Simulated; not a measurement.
# Preparing CaC2 (C2/m) as a host crystal

Aim: the runs on the perfect crystal CaC2 (C2/m) that a defect calculation needs first.

Main program and level: unnamed code; plane-wave PAW DFT, PBEsol; single point of the host's primitive cell on a dense mesh, in the first sound run; inputs show where later runs differ.

## (1) Set-up

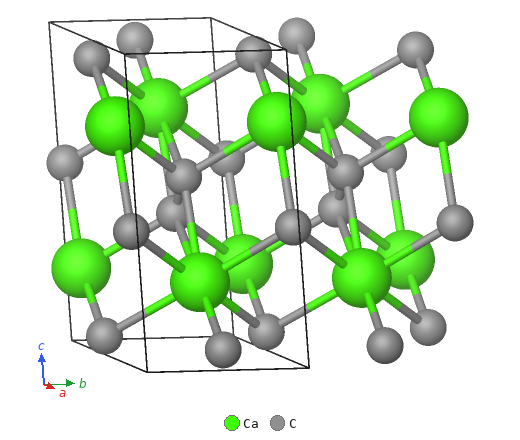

Start, viewed slightly off an axis; calcium green, carbon grey. 1×2×1 cells are drawn. This picture shows the conventional cell, with its axes. Some periodic images of atoms are drawn too.

## (2) Primitive cell on a dense mesh

A dense mesh gives the host's converged energy, against which the supercell's sampling is tested.

The input, dense/input.yaml:

```yaml
crystal:
  lattice:
    - [3.5354042139, -1.8888278909, 0.001531134]
    - [3.5354042139, 1.8888278909, 0.001531134]
    - [-2.134912464, 0.0, 7.0281280604]
  atoms:
    - { symbol: Ca, position: [0.7992875484, 0.7992875484, 0.7533820612] }
    - { symbol: Ca, position: [0.2007124516, 0.2007124516, 0.2466179388] }
    - { symbol: C, position: [0.0802550181, 0.0802550181, 0.5653837731] }
    - { symbol: C, position: [0.9197449819, 0.9197449819, 0.4346162269] }
    - { symbol: C, position: [0.4508750208, 0.4508750208, 0.058982712] }
    - { symbol: C, position: [0.5491249792, 0.5491249792, 0.941017288] }
basis:
  ecutwfc: 420
  xc_grid: 2
hamiltonian:
  xc: pbesol
kpoints:
  mp_grid: { grid: [8, 8, 4] }
scf:
  occupations: { method: fermi_dirac, width: 0.01 }
  max_iter: 80
```

On the command line:

```sh
$ dft run input.yaml --threads 4 --pin off --max-ram 7536MiB --backend cpu --events-out ev --progress --plain --runs-dir out
```

Numbers of over 12 decimals in the logs are rounded to 6 here.

What it wrote:

```text
Engine: dft, x86_64-unknown-linux-gnu
Pseudopotentials: kind: paw
Pseudopotential: Ca, paw, valence charge 10, recommended cutoff 420 eV (normal), Ca.paw
Pseudopotential: C, paw, valence charge 4, recommended cutoff 420 eV (normal), C.paw
Functional definition: PBEsol
  exchange = pbesol_x
  correlation = pbesol_c
Crystal: 6 atoms, lattice volume = 93.877 Å³
Basis set: ecut = 420 eV, 1837 PW (Γ), exchange–correlation on 54×54×100 points (8 copies of the dense FFT grid, shifted against one another)
Bands: 24, of which v1, the nominal top of the filled ones, is band 18 counted from 1 (17 counted from 0)
Symmetry: 4 space group operations
Space group: C2/m (ITA 12), of the structure as read, at distance tolerance 4.5e-5 Å
k-points: 78 of 256
Non-local potential: Ca, projectors of the file, l = 0: 3, l = 1: 2, l = 2: 2
Non-local potential: C, projectors of the file, l = 0: 2, l = 1: 2, l = 2: 1
PAW form: soft (Blöchl's): semilocal exchange-correlation on the pseudo side does not see the compensation charge
PAW frozen core: Ca, regenerated for the run's functional, and the local potential with it (the file was generated under x = pbe(κ = 0.804, μ = 0.219515), c = pbe(β = 0.066725))
PAW frozen core: C, regenerated for the run's functional, and the local potential with it (the file was generated under x = pbe(κ = 0.804, μ = 0.219515), c = pbe(β = 0.066725))
PAW one-centre angular grid: Ca, 110 points (default); XC on 64 Gauss nodes
PAW one-centre angular grid: C, 110 points (default); XC on 64 Gauss nodes
Initial density: superposition of atomic densities (neutral atoms: chi_scale 0, normalization atom), corrected by the library's trained network
Initial wavefunctions: pseudopotential atomic-orbital guess
Functional: x = pbesol(κ = 0.804, μ = 0.123457), c = pbesol(β = 0.046)
SCF iter   1: F=—  HF=-4573.822370 eV  |F-HF|=—  |Δ(HF+E_count)|=         —  Δρ=6.30e-3  dr2=4.42e-2  ethr=1.77e-3  ⟨swp⟩=9.2  Hψ=11082  notcnv=0
preconditioner: auto → Resta (q_TF=auto, 2.325 Å⁻¹)  ε∞=3.2  [insulator: Δε(μ)=1.977 eV  Ē_g=14.762 eV  σ=0.010 eV  W_gap=1.00  n_scr=24 (ndim 8)  ℏωp=21.7 eV  f_vac=0.000  D(μ)=0.00/eV (n_scr^D=0)  ε∞_Penn≈3.2]
SCF iter   2: F=—  HF=-4573.812339 eV  |F-HF|=—  |Δ(HF+E_count)|=   1.00e-2  Δρ=2.36e-3  dr2=5.90e-3  ethr=1.23e-4  ⟨swp⟩=2.0  Hψ=3417  notcnv=0  defer=130
SCF iter   3: F=—  HF=-4573.811983 eV  |F-HF|=—  |Δ(HF+E_count)|=   3.56e-4  Δρ=5.72e-4  dr2=3.02e-4  ethr=1.64e-5  ⟨swp⟩=2.0  Hψ=2730  notcnv=0  defer=52
automatic band count: iteration 3 solves 23 bands in place of 24: the levels show a gap, and the empty bands left out lie too high to hold charge; the band table lists the bands solved (type scf.n_extra_bands for more)
SCF iter   4: F=—  HF=-4573.812100 eV  |F-HF|=—  |Δ(HF+E_count)|=   1.17e-4  Δρ=1.01e-4  dr2=1.32e-5  ethr=8.39e-7  ⟨swp⟩=3.0  Hψ=3256  notcnv=0  defer=52
SCF iter   5: F=—  HF=-4573.812102 eV  |F-HF|=—  |Δ(HF+E_count)|=   2.07e-6  Δρ=3.09e-5  dr2=1.01e-6  ethr=3.68e-8  ⟨swp⟩=2.0  Hψ=2443  notcnv=0  defer=52
SCF iter   6: F=—  HF=-4573.812102 eV  |F-HF|=—  |Δ(HF+E_count)|=   2.38e-7  Δρ=9.36e-6  dr2=1.01e-7  ethr=2.78e-10  ⟨swp⟩=3.0  Hψ=4134  notcnv=0
SCF iter   7: F=-4573.812102 eV  HF=-4573.812102 eV  |F-HF|=1.77e-9  |Δ(HF+E_count)|=   3.02e-8  Δρ=2.44e-6  dr2=6.73e-9  ethr=2.78e-10  ⟨swp⟩=2.0  Hψ=3478  notcnv=0
SCF 1 converged in 7 iterations: F = -4573.812102 eV  dr2 = 6.73e-9
  greatest PAW one-centre occupation: 0.996 electrons in one spin orbital (limit 2), on the Ca atom at site 1 (counted from 0), in its partial waves of l = 0
SCF converged after 7 iterations
Free energy (F): -4573.812102 eV
Harris-Foulkes:  -4573.812102 eV  (|F-HF|=1.77e-9)
Internal energy: -4573.812102 eV  (E = F + TS)
E sigma→0 (E₀):  -4573.812102 eV
Fermi energy:    5.529857 eV
--- Per-component energies (eV) ---
  E_band       = -296.534397
  E_kinetic    = 901.450221
  E_local      = -1904.681038  (includes V_loc(G=0)·N_el)
  E_nonlocal   = 241.697673
  E_hartree    = 596.489764
  E_xc         = -459.075297
  E_vxc        = -573.243332  (∫ρ·V_xc dr)
  E_paw        = -2053.446313  (= ΣΔE_a)
  E_vpaw       = -154.737252  (= ΣTr[D̂ρ^β])
  E_aug_tail   = 0.000015  (compensation charges beyond the density's cutoff)
  E_ewald      = -1896.569120
  E_core_change = 0.321991  (= ΣΔE_core)
  E_smearing   = -0.000000  (= −TS)
  E_closure    = -0.000000  (closes the sum)
  Σ components = -4573.812102   (vs F -4573.812102, Δ=0.00e0)
```

Run time: 1.1 s. Hardware: 4 threads of Intel Xeon Platinum 8559C (Emerald Rapids), shared host; peak memory 0.46 GiB; 4.1 s of CPU time.

Reading the cycles: dr2 is the Hartree energy of the density residual (eV), the measure of convergence; HF is the Harris–Foulkes estimate of the energy, which meets the free energy F at convergence.

## (3) Self-consistent run

This step: plane-wave PAW DFT, PBEsol; single point of the defect-free supercell, a test of its k-points.

System of this step: CaC2 (C2/m). The cell holds 144 atoms: 48 Ca and 96 C. Cell: a = 15.111 Å, b = 12.025 Å, c = 14.690 Å, α = 104.8°, β = 90.0°, γ = 118.1°.

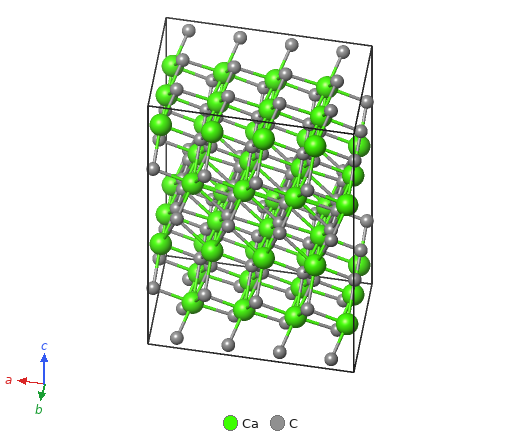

The cell of this step (calcium green, carbon grey).

The input, pristine.sampling/input.yaml:

```yaml
crystal:
  lattice:
    - [0.0, -15.1106231269, 0.0]
    - [-10.6062126417, 5.6664836726, -0.0045934021]
    - [4.2698249281, 0.0, -14.0562561208]
  atoms:
    - { symbol: Ca, position: [0.0501781129, 0.1338083011, 0.1233089694] }
    - { symbol: Ca, position: [0.1998218871, 0.1995250323, 0.3766910306] }
    - { symbol: C, position: [0.2299362455, 0.2798299879, 0.2173081134] }
    - { symbol: C, position: [0.0200637545, 0.0535033454, 0.2826918866] }
    - { symbol: C, position: [0.1372812448, 0.0327499862, 0.470508644] }
    - { symbol: C, position: [0.1127187552, 0.3005833472, 0.029491356] }
    - { symbol: Ca, position: [0.0501781129, 0.1338083011, 0.6233089694] }
    - { symbol: Ca, position: [0.1998218871, 0.1995250323, 0.8766910306] }
    - { symbol: C, position: [0.2299362455, 0.2798299879, 0.7173081134] }
    - { symbol: C, position: [0.0200637545, 0.0535033454, 0.7826918866] }
    - { symbol: C, position: [0.1372812448, 0.0327499862, 0.970508644] }
    - { symbol: C, position: [0.1127187552, 0.3005833472, 0.529491356] }
    - { symbol: Ca, position: [0.0501781129, 0.4671416344, 0.1233089694] }
    - { symbol: Ca, position: [0.1998218871, 0.5328583656, 0.3766910306] }
    - { symbol: C, position: [0.2299362455, 0.6131633213, 0.2173081134] }
    - { symbol: C, position: [0.0200637545, 0.3868366787, 0.2826918866] }
    - { symbol: C, position: [0.1372812448, 0.3660833195, 0.470508644] }
    - { symbol: C, position: [0.1127187552, 0.6339166805, 0.029491356] }
    - { symbol: Ca, position: [0.0501781129, 0.4671416344, 0.6233089694] }
    - { symbol: Ca, position: [0.1998218871, 0.5328583656, 0.8766910306] }
    - { symbol: C, position: [0.2299362455, 0.6131633213, 0.7173081134] }
    - { symbol: C, position: [0.0200637545, 0.3868366787, 0.7826918866] }
    - { symbol: C, position: [0.1372812448, 0.3660833195, 0.970508644] }
    - { symbol: C, position: [0.1127187552, 0.6339166805, 0.529491356] }
    - { symbol: Ca, position: [0.0501781129, 0.8004749677, 0.1233089694] }
    - { symbol: Ca, position: [0.1998218871, 0.8661916989, 0.3766910306] }
    - { symbol: C, position: [0.2299362455, 0.9464966546, 0.2173081134] }
    - { symbol: C, position: [0.0200637545, 0.7201700121, 0.2826918866] }
    - { symbol: C, position: [0.1372812448, 0.6994166528, 0.470508644] }
    - { symbol: C, position: [0.1127187552, 0.9672500138, 0.029491356] }
[... 108 atom lines left out ...]
    - { symbol: Ca, position: [0.8001781129, 0.8004749677, 0.6233089694] }
    - { symbol: Ca, position: [0.9498218871, 0.8661916989, 0.8766910306] }
    - { symbol: C, position: [0.9799362455, 0.9464966546, 0.7173081134] }
    - { symbol: C, position: [0.7700637545, 0.7201700121, 0.7826918866] }
    - { symbol: C, position: [0.8872812448, 0.6994166528, 0.970508644] }
    - { symbol: C, position: [0.8627187552, 0.9672500138, 0.529491356] }
basis:
  ecutwfc: 420
  xc_grid: 2
hamiltonian:
  xc: pbesol
kpoints:
  mp_grid: { grid: [1, 1, 1] }
scf:
  occupations: { method: fermi_dirac, width: 0.01 }
  max_iter: 80
```

What it wrote:

```text
[...]
Crystal: 144 atoms, lattice volume = 2253.043 Å³
Basis set: ecut = 420 eV, 44029 PW (Γ), exchange–correlation on 216×162×200 points (8 copies of the dense FFT grid, shifted against one another)
Bands: 576, of which v1, the nominal top of the filled ones, is band 432 counted from 1 (431 counted from 0)
Symmetry: 48 space group operations
[...]
k-points: 1
[...]
SCF iter   1: F=—  HF=-109771.552402 eV  |F-HF|=—  |Δ(HF+E_count)|=         —  Δρ=6.36e-3  dr2=1.07e0  ethr=1.77e-3  ⟨swp⟩=6.0  Hψ=2309  notcnv=0  defer=56
[...]
SCF iter   7: F=-109771.305992 eV  HF=-109771.305992 eV  |F-HF|=5.59e-9  |Δ(HF+E_count)|=   3.39e-8  Δρ=1.92e-6  dr2=9.45e-8  ethr=1.16e-10  ⟨swp⟩=3.0  Hψ=1046  notcnv=0
SCF 1 converged in 7 iterations: F = -109771.305992 eV  dr2 = 9.45e-8
[...]
SCF converged after 7 iterations
Free energy (F): -109771.305992 eV
[...]
Internal energy: -109771.305992 eV  (E = F + TS)
E sigma→0 (E₀):  -109771.305992 eV
Fermi energy:    5.504384 eV
[...]
```

Wall time 15 s (4 threads); peak memory 3.2 GiB.

This step gave:

* energy over dense mesh: 0.001281 eV/atom

(Continued in part 2 of 3.)

[Logs are printed without paths, hosts, clocks, repeated set-up lines and the standing remarks that a program may print on its own settings, such as how far it seeks lower states.]

[Hosts, paths, dates, database ids (printed as entryN), source tags and the programs' standing remarks are cut or masked in the printed files.]

[Runs of the host that timed out are not shown.]

[For some hosts the program warned that the k-mesh of the response run may be too coarse for force constants and the static dielectric constant; such warnings are not always shown.]
